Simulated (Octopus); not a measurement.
# SVWN5 (scalar, in the pseudopotentials, sg15 potentials, pseudopotentials sg15, grid spacing 0.150022 angstrom) run of O3 (ozone)

Aim: the vertical singlet–triplet gap of O3 (ozone) at SVWN5 (scalar, in the pseudopotentials, sg15 potentials, pseudopotentials sg15, grid spacing 0.150022 angstrom), from 2 runs. 

The results are computed with Octopus 16.4.

7 further runs of the same task are left out: 6 that didn't finish, 1 set aside as unsound or not needed.

**What is known from experiment.**

Q: Where does the antisymmetric stretch lie?
A: Infrared absorption in solid neon puts ν₃ at 1039 cm⁻¹ at 6.3 K [2] and at 1040.0 cm⁻¹ at 6.5 K [3]. Ozone formed when fragments of H₂O were deposited on a substrate at 10 K absorbs at 1040 cm⁻¹ [1]. These values agree within 1 cm⁻¹, although the surroundings differ.

Q: And the symmetric stretch?
A: A weak band at 1107 cm⁻¹, seen in neon at 6.3 K after laser vaporization of amorphous Mg₂SiO₄, is assigned to ν₁; the ν₁ + ν₃ combination was not seen [2].

Q: Can these bands be compared with harmonic frequencies?
A: Not directly. They are anharmonic fundamentals, and the harmonic values lie higher, by some 50 cm⁻¹ for ν₃ and 30 cm⁻¹ for ν₁.

Q: What are the rotational constants?
A: For gaseous ¹⁷O₃, high-resolution infrared spectra give A = 3.2955, B = 0.4154 and C = 0.3682 cm⁻¹ [4]. For ¹⁶O₃ the same paper quotes 3.5000, 0.4413 and 0.3909 cm⁻¹ from earlier work [4]. Both sets belong to the (001) state, with one quantum in ν₃, and so describe neither the ground state nor the equilibrium geometry. The heavier isotope accounts for the smaller constants of ¹⁷O₃.

Q: Where is the strong ultraviolet absorption?
A: The Hartley band was found at 257 nm in ozone ice, made at 22 K by irradiating a 1:1 mixture of solid O₂ and N₂ with 1 keV electrons [5]. This is a value for a molecular solid, not for the free molecule.

Sources

[1] "Water Formation through a Quantum Tunneling Surface Reaction, OH + H2, at 10 K" (2012, arXiv:1202.1035)
[2] "Cold condensation of dust in the ISM" (2015, arXiv:1502.00388)
[3] "Separate silicate and carbonaceous solids formed from mixed atomic and molecular species diffusing in neon ice" (2020, arXiv:2002.10728)
[4] "High Resolution Infrared Spectroscopy in Support of Ozone Atmospheric Monitoring and Validation of the Potential Energy Function" (2022, doi:10.3390/molecules27030911)
[5] "Vacuum ultraviolet photoabsorption spectroscopy of space-related ices: 1 keV electron irradiation of nitrogen- and oxygen-rich ices" (2020, arXiv:2008.01783)

The runs below aren't set against these values.

### Step 1. The molecule

The species is O3 (3 atoms), meant as a singlet with charge 0. SMILES: `O=[O+][O-]`. The shape is that of a PBE0-D4/def2-TZVP optimisation.

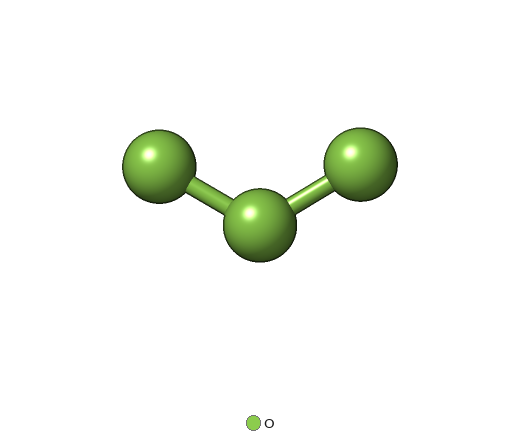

The structure, seen from a chosen angle (oxygen green).

### Step 2. Energy and forces at SVWN5 (scalar, in the pseudopotentials, sg15 potentials, pseudopotentials sg15, grid spacing 0.150022 angstrom)

File geometry.xyz:

```xyz
3

O      0.848700    -0.535900     0.409500
O     -0.228900    -0.317600    -0.159400
O     -0.619800     0.853500    -0.250100
```

Command:

```bash
$ OMP_NUM_THREADS=1 octopus > gs.log
```

Standard output:

```text
Version                : 16.4
************************** Calculation Mode **************************
Input: [CalculationMode = gs]
Input: [SpinComponents = unpolarized]
******************************* Space ********************************
Octopus will run in 3 dimension(s).
Octopus will treat the system as periodic in 0 dimension(s).
Input: [AllElectronType = no]
Input: [PseudopotentialSet = sg15]
Reading Coordinates from geometry.xyz
****************************** Species *******************************
  Species 'O'
    type             : pseudopotential
    file format      : UPF2
    valence charge   : 6.0
    atomic number    :   8
    form on file     : kleinman-bylander
    lmax             : 1
    llocal           : -1
    projectors per l : 2
    total projectors : 4
    application form : kleinman-bylander
    orbitals         :  0
    bound orbitals   :  0
***************************** Symmetries *****************************
Symmetry elements : (C2) 2*(sigma)
Symmetry group    : C2v
Input: [CurvMethod = curv_affine]
Input: [DerivativesStencil = stencil_star]
Input: [SmearingFunction = semiconducting]
Input: [SymmetrizeDensity = no]
******************************* States *******************************
Total electronic charge  =       18.000
Number of states         =        9
States block-size        =        4
************************** Parallelization ***************************
Info: Octopus will run in *serial*
******************************** Grid ********************************
Simulation Box:
  Type = minimum
[... 7 lines left out ...]
** Warning:
[... 42 lines left out ...]
** Warning:
[... 13 lines left out ...]
** Warning:
[... 11 lines left out ...]
Converged eigenvectors: 0
#  State  Eigenvalue [eV]  Occupation    Error
[... 9 lines left out ...]
Converged eigenvectors: 0
#  State  Eigenvalue [eV]  Occupation    Error
[... 55 lines left out ...]
 ediff =        2.12E-06 abs_dens =  2.52E-05 rel_dens =  1.40E-06
*********************** SCF CYCLE ITER #   30 ************************
 etot  = -1.29132831E+03 abs_ev   =  3.38E-05 rel_ev   =  1.10E-07
 ediff =        2.18E-06 abs_dens =  5.75E-05 rel_dens =  3.20E-06
*********************** SCF CYCLE ITER #   31 ************************
 etot  = -1.29132832E+03 abs_ev   =  1.06E-05 rel_ev   =  3.42E-08
 ediff =        6.71E-07 abs_dens =  4.51E-06 rel_dens =  2.51E-07
*********************** SCF CYCLE ITER #   32 ************************
 etot  = -1.29132833E+03 abs_ev   =  5.07E-06 rel_ev   =  1.64E-08
 ediff =        3.37E-07 abs_dens =  1.87E-05 rel_dens =  1.04E-06
*********************** SCF CYCLE ITER #   33 ************************
 etot  = -1.29132835E+03 abs_ev   =  1.15E-05 rel_ev   =  3.72E-08
 ediff =        7.41E-07 abs_dens =  2.34E-05 rel_dens =  1.30E-06
*********************** SCF CYCLE ITER #   34 ************************
 etot  = -1.29132835E+03 abs_ev   =  1.45E-06 rel_ev   =  4.69E-09
 ediff =        1.03E-07 abs_dens =  4.10E-06 rel_dens =  2.28E-07
Converged eigenvectors: 0
#  State  Eigenvalue [eV]  Occupation    Error
      1      -35.619347    2.000000   ( 2.2E-07)
      2      -28.430654    2.000000   ( 7.8E-07)
      3      -19.230471    2.000000   ( 1.1E-07)
[... 5 lines of this table left out ...]
      9       -7.922463    2.000000   ( 5.6E-08)
                                                                     ^
*********************** SCF CYCLE ITER #   35 ************************
 etot  = -1.29132835E+03 abs_ev   =  2.45E-06 rel_ev   =  7.94E-09
 ediff =        1.94E-07 abs_dens =  6.63E-06 rel_dens =  3.68E-07
Converged eigenvectors: 0
#  State  Eigenvalue [eV]  Occupation    Error
      1      -35.619346    2.000000   ( 1.5E-07)
      2      -28.430654    2.000000   ( 5.9E-07)
      3      -19.230471    2.000000   ( 1.2E-07)
[... 5 lines of this table left out ...]
      9       -7.922463    2.000000   ( 1.0E-07)
                                                                     ^
Info: SCF converged in   35 iterations
** Warning:
**   Some of the states are not fully converged!
Info: Number of matrix-vector products:       5367
Octopus emitted 4 warnings.
```

Wall time 44 s (1 thread of Intel Xeon 6975P-C (Granite Rapids), shared host); peak memory 0.18 GiB.

### Step 3. The triplet at the same level

geometry.xyz is that of step 2.

Command:

```bash
$ OMP_NUM_THREADS=1 octopus > gs.log
```

Standard output:

```text
Version                : 16.4
************************** Calculation Mode **************************
Input: [CalculationMode = gs]
Input: [SpinComponents = polarized]
******************************* Space ********************************
Octopus will run in 3 dimension(s).
Octopus will treat the system as periodic in 0 dimension(s).
Input: [AllElectronType = no]
Input: [PseudopotentialSet = sg15]
Reading Coordinates from geometry.xyz
****************************** Species *******************************
  Species 'O'
    type             : pseudopotential
    file format      : UPF2
    valence charge   : 6.0
    atomic number    :   8
    form on file     : kleinman-bylander
    lmax             : 1
    llocal           : -1
    projectors per l : 2
    total projectors : 4
    application form : kleinman-bylander
    orbitals         :  0
    bound orbitals   :  0
***************************** Symmetries *****************************
Symmetry elements : (C2) 2*(sigma)
Symmetry group    : C2v
Input: [CurvMethod = curv_affine]
Input: [DerivativesStencil = stencil_star]
Input: [SymmetrizeDensity = no]
******************************* States *******************************
Total electronic charge  =       18.000
Number of states         =       10
States block-size        =        4
************************** Parallelization ***************************
Info: Octopus will run in *serial*
******************************** Grid ********************************
Simulation Box:
  Type = minimum
  Radius  [A] =   5.000
[... 6 lines left out ...]
** Warning:
[... 51 lines left out ...]
** Warning:
[... 19 lines left out ...]
Converged eigenvectors: 0
#  State  Spin  Eigenvalue [eV]  Occupation    Error
[... 16 lines left out ...]
Converged eigenvectors: 0
#  State  Spin  Eigenvalue [eV]  Occupation    Error
[... 102 lines left out ...]
 etot  = -1.28972141E+03 abs_ev   =  2.32E-05 rel_ev   =  7.62E-08
 ediff =        8.55E-07 abs_dens =  1.09E-05 rel_dens =  6.06E-07
Converged eigenvectors: 0
#  State  Spin  Eigenvalue [eV]  Occupation    Error
      1    up      -35.678333    1.000000   ( 1.9E-07)
      1    dn      -34.791372    1.000000   ( 1.3E-07)
      2    up      -28.846111    1.000000   ( 1.5E-06)
[... 16 lines of this table left out ...]
     10    dn       -4.649299    0.000000   ( 9.5E-07)
                                                                  ^
Total Magnetic Moment:
 mz =   2.000000
Local Magnetic Moments (sphere radius [A] =   0.619):
 Ion                    mz
   1         O       0.455884
   2         O       0.396395
   3         O       0.452146
*********************** SCF CYCLE ITER #   33 ************************
 etot  = -1.28972139E+03 abs_ev   =  1.87E-05 rel_ev   =  6.12E-08
 ediff =        8.16E-07 abs_dens =  4.14E-06 rel_dens =  2.30E-07
Converged eigenvectors: 4
#  State  Spin  Eigenvalue [eV]  Occupation    Error
      1    up      -35.678331    1.000000   ( 1.3E-07)
      1    dn      -34.791371    1.000000   ( 7.8E-08)
      2    up      -28.846110    1.000000   ( 7.8E-08)
[... 16 lines of this table left out ...]
     10    dn       -4.649299    0.000000   ( 1.6E-07)
                                                                  ^
Total Magnetic Moment:
 mz =   2.000000
Local Magnetic Moments (sphere radius [A] =   0.619):
 Ion                    mz
   1         O       0.455884
   2         O       0.396395
   3         O       0.452147
Info: SCF converged in   33 iterations
** Warning:
**   Some of the states are not fully converged!
Info: Number of matrix-vector products:      10570
Octopus emitted 3 warnings.
```

Run time: 80 s. Hardware: 1 thread of Intel Xeon 6975P-C (Granite Rapids), shared host; peak memory 0.25 GiB.

### Step 4. Summary of results

At SVWN5 (scalar, in the pseudopotentials, sg15 potentials, pseudopotentials sg15, grid spacing 0.150022 angstrom):

| quantity | value |
| --- | --- |
| singlet: total energy | -47.45544 Eh |
| singlet: dipole moment | 0.65 D |
| singlet: HOMO energy | -7.92 eV |
| singlet: largest force on an atom | 1.996 eV/Å |
| triplet: total energy | -47.39639 Eh |
| triplet: dipole moment | 0.44 D |
| triplet: HOMO energy (highest over α and β) | -6.17 eV |
| triplet: largest force on an atom | 5.134 eV/Å |
| vertical energy of the triplet above the singlet | 1.607 eV |

What this shows: At this shape the triplet lies 1.61 eV (37 kcal/mol) above the singlet. The largest force (singlet) is 2.00 eV/Å: the shape isn't a stationary point for this species at this level.
